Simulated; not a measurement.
## Geometry relaxation, with input and output: Si4H12O4 (part 1 of 3)

- system: Si4H12O4
- method: RKS PBE0-D4/def2-SVP

The input holds or restrains some coordinates. Figures and captions count atoms from 1; the log counts them from 0 in places.

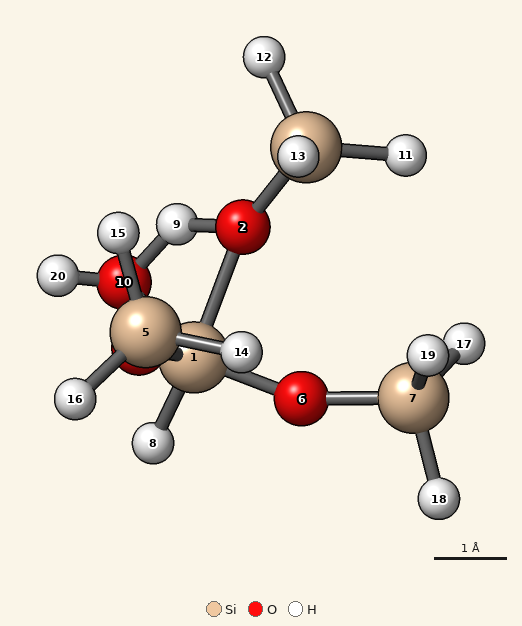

The starting structure (ball-and-stick view, seen at a tilt; atoms are numbered from 1 in the order of the input).

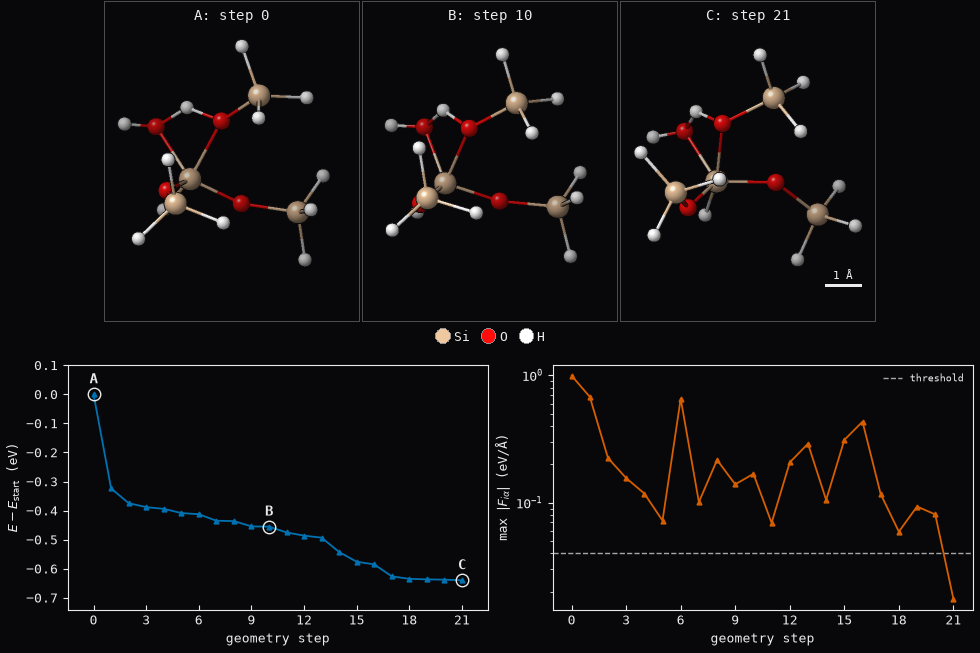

Frames of the restrained relaxation (ball-and-stick view, seen at a tilt) above the curves, on which the letters mark them (the first geometry is step 0 here and step 1 in the log).

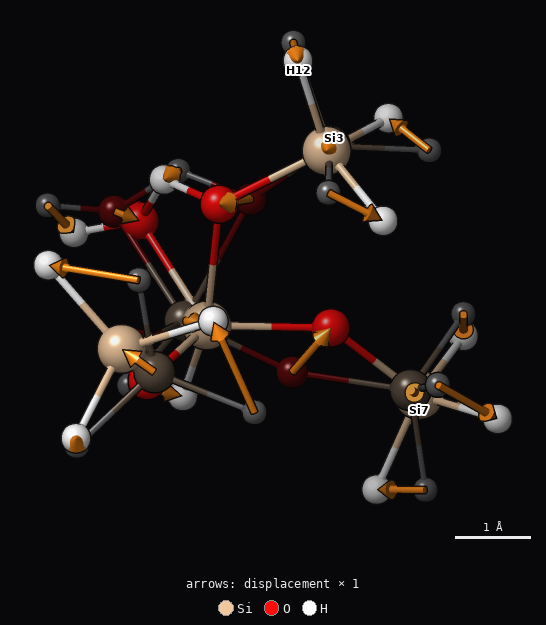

Start (faint) and end (solid) with the displacements as orange arrows, at true length (ball-and-stick view, seen at a tilt). The two geometries are laid on each other by the best rigid fit. The largest move after the best rigid fit is that of H14, 1.48 Å. By element the largest moves are H 1.48 Å, O 0.93 Å, Si 0.55 Å. Distances before and after: O2–Si3 1.612 → 1.686 Å, O4–Si5 1.617 → 1.669 Å, Si1–O4 1.619 → 1.655 Å, Si1–H8 1.464 → 1.495 Å. Among the angles that change: Si1–O2–Si3 149.1° → 126.2°, Si1–O6–Si7 156.7° → 136.8°, O6–Si1–O10 137.4° → 119.1°. Over 21 geometry steps the energy falls by 0.640 eV. Largest force component left free by the constraints: 0.99 eV/Å at the start, 0.018 eV/Å at the end. (Atoms are counted from 1 in the order of the input.)

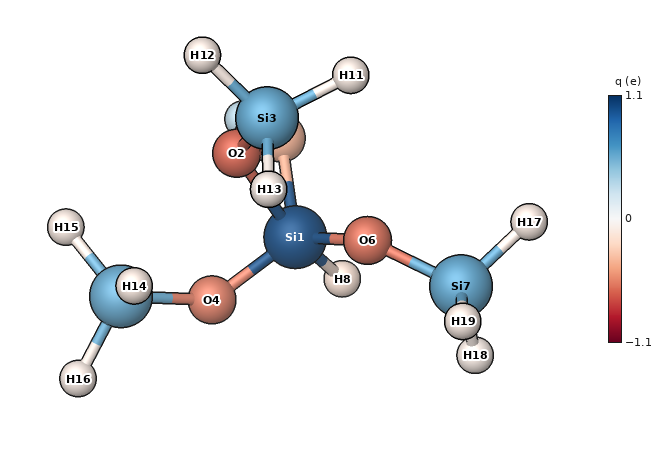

Mulliken charges, as the colour of each atom (ball-and-stick view, seen at a tilt; atoms are numbered from 1 in the order of the input). By element: Si +0.56 to +1.01, O −0.65 to −0.41 and H −0.16 to +0.29 e.

These pictures come from the run below.

Input file
```yaml
crystal:
  periodic: [false, false, false]
  atoms:
    - {symbol: Si, position_ang: [-1.314800, 0.382900, 0.398300]}
    - {symbol: O, position_ang: [-0.408300, -0.266100, -1.208900]}
    - {symbol: Si, position_ang: [0.936100, -0.809000, -1.914400]}
    - {symbol: O, position_ang: [-0.328600, 1.655900, 0.568400]}
    - {symbol: Si, position_ang: [1.168100, 2.205300, 0.839900]}
    - {symbol: O, position_ang: [-0.855100, -0.945100, 1.204900]}
    - {symbol: Si, position_ang: [0.060600, -2.233800, 1.543200]}
    - {symbol: H, position_ang: [-2.446800, 0.696800, 1.272800]}
    - {symbol: H, position_ang: [-1.411200, 0.268400, -1.611700]}
    - {symbol: O, position_ang: [-2.352400, 0.788400, -1.089800]}
    - {symbol: H, position_ang: [1.046600, -2.256600, -1.718500]}
    - {symbol: H, position_ang: [0.736100, -0.480000, -3.332900]}
    - {symbol: H, position_ang: [2.117000, -0.120600, -1.385000]}
    - {symbol: H, position_ang: [2.006300, 1.177200, 1.455400]}
    - {symbol: H, position_ang: [1.704700, 2.625700, -0.459100]}
    - {symbol: H, position_ang: [0.948100, 3.344400, 1.729700]}
    - {symbol: H, position_ang: [-0.321200, -3.316500, 0.632800]}
    - {symbol: H, position_ang: [-0.292200, -2.537600, 2.929800]}
    - {symbol: H, position_ang: [1.481400, -1.904100, 1.398600]}
    - {symbol: H, position_ang: [-2.474500, 1.724500, -1.253600]}
basis:
  gaussian: {orbitals: def2-SVP}
hamiltonian: {xc: pbe0, dispersion: d4}
relax: {f_tol: 0.04, max_steps: 150, escape_saddle: false, constraints: [{distance: [0, 9]}, {distance: [1, 8]}, {distance: [0, 1]}, {distance: [8, 9]}]}
```

Command:
```bash
dft run in.yaml --threads 4 --pin off --events-out ev --progress --plain --max-ram 63488MiB --backend cuda --devices 0, --max-vram 37GiB
```

Output
```
Functional definition: PBE0
  name "PBE0"
  cite "Adamo & Barone, J. Chem. Phys. 110, 6158 (1999) doi:10.1063/1.478522"
  cite "Perdew, Burke & Ernzerhof, Phys. Rev. Lett. 77, 3865 (1996) doi:10.1103/PhysRevLett.77.3865"
  parent pbe
  parameter a = 0.25
  parameter kappa = 0.804
  parameter beta = 0.06672455060314922
  exchange = (1 - a)*pbe_x(kappa = kappa, mu = beta*pi^2/3) + a*exact_x
  correlation = pbe_c(beta = beta)
1894 factors; integrals over basis functions are off by at most 6.3e-4 eV
mean field evaluation 1: about -39849.1151 eV, gradient 8.1e1 eV
mean field evaluation 2: about -39834.7340 eV, gradient 1.2e2 eV
mean field evaluation 4: about -39860.1754 eV, gradient 5.0e0 eV
mean field evaluation 8: about -39860.2156 eV, gradient 7.0e-2 eV
mean field -39860.21561485 eV, -1464.8359056213 hartree, gradient 5.4e-5 eV, S^2 0.000000; 0 other end points of the search recorded, 0 dependent functions left out
the calculation of the forces begins
reference -39860.21565440 eV, -1464.8359070748 hartree; 50, 50 occupied and 138, 138 virtual orbitals, 1894 factors
relax step   1: F+E_penalty+E_count = -39860.77418025 eV  Δ(F+E_penalty+E_count) = +0.000e0 eV  max|allowed force component| = 9.901e-1 eV/Å  Δτ_max = 0.0000 Å  (25 SCF iters, accepted)
  distance Si 0 - O 9 held at 1.858894 Å   reaction = +3.0462e-1 eV/Å
  distance O 1 - H 8 held at 1.205714 Å   reaction = +8.7999e-1 eV/Å
  distance Si 0 - O 1 held at 1.956025 Å   reaction = +7.3959e-1 eV/Å
  distance H 8 - O 9 held at 1.195256 Å   reaction = +7.4384e-1 eV/Å
these checks for a lower state are left out or cut short: starts, cluster_reference, orbital_swaps, neighbouring_geometries, increment
1894 factors; integrals over basis functions are off by at most 6.8e-4 eV
mean field evaluation 16: about -39860.4900 eV, gradient 5.4e0 eV
mean field -39860.54732569 eV, -1464.8480957698 hartree, gradient 8.7e-5 eV, S^2 0.000000; 0 other end points of the search recorded, 0 dependent functions left out
[... from here on the field's lines of each further geometry are left out, up to the last ...]
relax step   2: F+E_penalty+E_count = -39861.09799648 eV  Δ(F+E_penalty+E_count) = -3.238e-1 eV  max|allowed force component| = 6.773e-1 eV/Å  Δτ_max = 0.1310 Å  (26 SCF iters, accepted)
relax step   3: F+E_penalty+E_count = -39861.14857602 eV  Δ(F+E_penalty+E_count) = -5.058e-2 eV  max|allowed force component| = 2.241e-1 eV/Å  Δτ_max = 0.0592 Å  (27 SCF iters, accepted)
relax step   4: F+E_penalty+E_count = -39861.16231891 eV  Δ(F+E_penalty+E_count) = -1.374e-2 eV  max|allowed force component| = 1.561e-1 eV/Å  Δτ_max = 0.2000 Å  (28 SCF iters, accepted)
relax step   5: F+E_penalty+E_count = -39861.16803816 eV  Δ(F+E_penalty+E_count) = -5.719e-3 eV  max|allowed force component| = 1.181e-1 eV/Å  Δτ_max = 0.0297 Å  (28 SCF iters, accepted)
relax step   6: F+E_penalty+E_count = -39861.18257341 eV  Δ(F+E_penalty+E_count) = -1.454e-2 eV  max|allowed force component| = 7.244e-2 eV/Å  Δτ_max = 0.2000 Å  (28 SCF iters, accepted)
relax step   7: F+E_penalty+E_count = -39861.18667912 eV  Δ(F+E_penalty+E_count) = -4.106e-3 eV  max|allowed force component| = 6.541e-1 eV/Å  Δτ_max = 0.1951 Å  (28 SCF iters, accepted)
relax step   8: F+E_penalty+E_count = -39861.20905271 eV  Δ(F+E_penalty+E_count) = -2.237e-2 eV  max|allowed force component| = 1.012e-1 eV/Å  Δτ_max = 0.1213 Å  (28 SCF iters, accepted)
relax step   9: F+E_penalty+E_count = -39861.21031991 eV  Δ(F+E_penalty+E_count) = -1.267e-3 eV  max|allowed force component| = 2.165e-1 eV/Å  Δτ_max = 0.1798 Å  (28 SCF iters, accepted)
relax step  10: F+E_penalty+E_count = -39861.22851402 eV  Δ(F+E_penalty+E_count) = -1.819e-2 eV  max|allowed force component| = 1.394e-1 eV/Å  Δτ_max = 0.1969 Å  (28 SCF iters, accepted)
relax step  11: F+E_penalty+E_count = -39861.22938810 eV  Δ(F+E_penalty+E_count) = -8.741e-4 eV  max|allowed force component| = 1.686e-1 eV/Å  Δτ_max = 0.0943 Å  (25 SCF iters, accepted)
relax step  12: F+E_penalty+E_count = -39861.24927480 eV  Δ(F+E_penalty+E_count) = -1.989e-2 eV  max|allowed force component| = 6.958e-2 eV/Å  Δτ_max = 0.2000 Å  (27 SCF iters, accepted)
relax step  13: F+E_penalty+E_count = -39861.26033216 eV  Δ(F+E_penalty+E_count) = -1.106e-2 eV  max|allowed force component| = 2.072e-1 eV/Å  Δτ_max = 0.1992 Å  (27 SCF iters, accepted)
relax step  14: F+E_penalty+E_count = -39861.26732922 eV  Δ(F+E_penalty+E_count) = -6.997e-3 eV  max|allowed force component| = 2.903e-1 eV/Å  Δτ_max = 0.0717 Å  (25 SCF iters, accepted)
relax step  15: F+E_penalty+E_count = -39861.31676229 eV  Δ(F+E_penalty+E_count) = -4.943e-2 eV  max|allowed force component| = 1.051e-1 eV/Å  Δτ_max = 0.1999 Å  (28 SCF iters, accepted)
relax step  16: F+E_penalty+E_count = -39861.35021350 eV  Δ(F+E_penalty+E_count) = -3.345e-2 eV  max|allowed force component| = 3.108e-1 eV/Å  Δτ_max = 0.2000 Å  (28 SCF iters, accepted)
relax step  17: F+E_penalty+E_count = -39861.35919918 eV  Δ(F+E_penalty+E_count) = -8.986e-3 eV  max|allowed force component| = 4.322e-1 eV/Å  Δτ_max = 0.1968 Å  (27 SCF iters, accepted)
relax step  18: F+E_penalty+E_count = -39861.40042625 eV  Δ(F+E_penalty+E_count) = -4.123e-2 eV  max|allowed force component| = 1.169e-1 eV/Å  Δτ_max = 0.1514 Å  (28 SCF iters, accepted)
relax step  19: F+E_penalty+E_count = -39861.40895677 eV  Δ(F+E_penalty+E_count) = -8.531e-3 eV  max|allowed force component| = 5.929e-2 eV/Å  Δτ_max = 0.1019 Å  (25 SCF iters, accepted)
relax step  20: F+E_penalty+E_count = -39861.41076931 eV  Δ(F+E_penalty+E_count) = -1.813e-3 eV  max|allowed force component| = 9.344e-2 eV/Å  Δτ_max = 0.1547 Å  (25 SCF iters, accepted)
relax step  21: F+E_penalty+E_count = -39861.41180688 eV  Δ(F+E_penalty+E_count) = -1.038e-3 eV  max|allowed force component| = 8.096e-2 eV/Å  Δτ_max = 0.0407 Å  (25 SCF iters, accepted)
the calculation of the forces begins
reference -39860.87021831 eV, -1464.8599618546 hartree; 50, 50 occupied and 138, 138 virtual orbitals, 1894 factors
relax step  22: F+E_penalty+E_count = -39861.41406079 eV  Δ(F+E_penalty+E_count) = -2.254e-3 eV  max|allowed force component| = 1.761e-2 eV/Å  Δτ_max = 0.0427 Å  (25 SCF iters, accepted)
  distance Si 0 - O 9 held at 1.858894 Å   reaction = +5.0535e-1 eV/Å
  distance O 1 - H 8 held at 1.205714 Å   reaction = +2.6931e-1 eV/Å
  distance Si 0 - O 1 held at 1.956025 Å   reaction = -1.7943e-2 eV/Å
  distance H 8 - O 9 held at 1.195256 Å   reaction = -2.6053e-1 eV/Å
1894 factors; integrals over basis functions are off by at most 5.4e-4 eV
mean field evaluation 160: about -39860.8702 eV, gradient 4.9e-4 eV
mean field -39860.87017742 eV, -1464.8599603519 hartree, gradient 2.6e-5 eV, S^2 0.000000; 1 other end points of the search recorded, 0 dependent functions left out
the calculation of the forces begins
reference -39860.87021831 eV, -1464.8599618546 hartree; 50, 50 occupied and 138, 138 virtual orbitals, 1894 factors
Total energy: -39861.41410168 eV, -1464.8799492000 hartree
Atom 0 at    -0.949857     0.249086     0.455649 Å, force    -0.324653     0.069090    -0.363321 eV/Å
Atom 1 at     0.040531     0.452790    -1.218768 Å, force    -0.246388     0.056106    -0.086093 eV/Å
Atom 2 at     1.140401    -0.649920    -1.864147 Å, force    -0.016281     0.001608    -0.003401 eV/Å
Atom 3 at    -0.208481     1.599691     1.060546 Å, force    -0.009719    -0.002823    -0.003245 eV/Å
Atom 4 at     1.016196     2.594152     0.514839 Å, force     0.010126     0.004063    -0.004394 eV/Å
Atom 5 at    -0.204268    -1.236156     0.605454 Å, force    -0.007371    -0.004450     0.011413 eV/Å
Atom 6 at    -0.300393    -2.545650     1.633409 Å, force    -0.001460    -0.005319     0.000407 eV/Å
Atom 7 at    -2.060152     0.102992     1.445776 Å, force     0.000590     0.000327    -0.000183 eV/Å
Atom 8 at    -1.101289     0.661022    -1.545315 Å, force     0.476868    -0.023168    -0.055054 eV/Å
Atom 9 at    -2.130709     0.528794    -0.952484 Å, force     0.097562    -0.087248     0.524456 eV/Å
Atom 10 at     0.493861    -1.959351    -2.170669 Å, force     0.003113     0.005445     0.001297 eV/Å
Atom 11 at     1.632591    -0.052915    -3.141826 Å, force     0.005700    -0.003940    -0.004730 eV/Å
Atom 12 at     2.283359    -0.830035    -0.929384 Å, force    -0.001611     0.002447     0.002061 eV/Å
Atom 13 at     2.254152     1.829006     0.182368 Å, force    -0.002152     0.001676    -0.000145 eV/Å
Atom 14 at     0.577895     3.383803    -0.674506 Å, force    -0.001364    -0.001886     0.000105 eV/Å
Atom 15 at     1.322582     3.539047     1.627400 Å, force     0.001206     0.001052    -0.000606 eV/Å
Atom 16 at    -1.021744    -3.660369     0.952372 Å, force     0.001511    -0.000009    -0.002222 eV/Å
Atom 17 at    -1.021851    -2.185365     2.890476 Å, force    -0.003154    -0.000171    -0.004743 eV/Å
Atom 18 at     1.086237    -2.982325     1.961670 Å, force     0.003214     0.002172    -0.000996 eV/Å
Atom 19 at    -2.849162     1.161803    -0.832959 Å, force     0.014264    -0.014972    -0.010608 eV/Å
Dipole moment:    -0.294408     0.050176    -0.265006 e Å
```

Trajectory as extended XYZ (Å, eV, eV/Å), 22 frames, from step=1 to step=22
```
20
Properties=species:S:1:pos:R:3:forces:R:3 step=1 energy=-39860.77418
Si   -1.3148    0.3829    0.3983   -0.8174   0.3040  -0.3538
O    -0.4083   -0.2661   -1.2089   -1.9969   0.6797   1.0270
Si    0.9361   -0.8090   -1.9144    0.7394  -0.3421  -0.7433
O    -0.3286    1.6559    0.5684   -0.5742   0.1461  -0.1794
Si    1.1681    2.2053    0.8399    0.1679   0.4361  -0.0285
O    -0.8551   -0.9451    1.2049   -0.2518   0.1874  -0.0325
Si    0.0606   -2.2338    1.5432   -0.0856  -0.3389   0.1989
H    -2.4468    0.6968    1.2728   -0.4794   0.1416   0.2203
H    -1.4112    0.2684   -1.6117   -0.0430   0.2644  -0.1124
O    -2.3524    0.7884   -1.0898    0.4038  -0.8757  -0.2920
H     1.0466   -2.2566   -1.7185    0.2075  -0.5411   0.0269
H     0.7361   -0.4800   -3.3329    0.2324  -0.0289  -0.5551
H     2.1170   -0.1206   -1.3850    0.4853   0.1880   0.1915
H     2.0063    1.1772    1.4554    0.4493  -0.3650   0.2506
H     1.7047    2.6257   -0.4591    0.4709   0.2262  -0.3499
H     0.9481    3.3444    1.7297    0.3499   0.5424   0.3901
H    -0.3212   -3.3165    0.6328    0.0332  -0.5603  -0.2488
H    -0.2922   -2.5376    2.9298    0.1589  -0.4395   0.5608
H     1.4814   -1.9041    1.3986    0.6093  -0.0043  -0.0358
H    -2.4745    1.7245   -1.2536   -0.0594   0.3799   0.0655
```

Time and hardware: the PBE0-D4/def2-SVP run behind this (20 atoms in its input) took 40 s on one NVIDIA H100 GPU, with 4 threads of AMD EPYC 7R13. The host and GPU were shared, and the program was a development build.
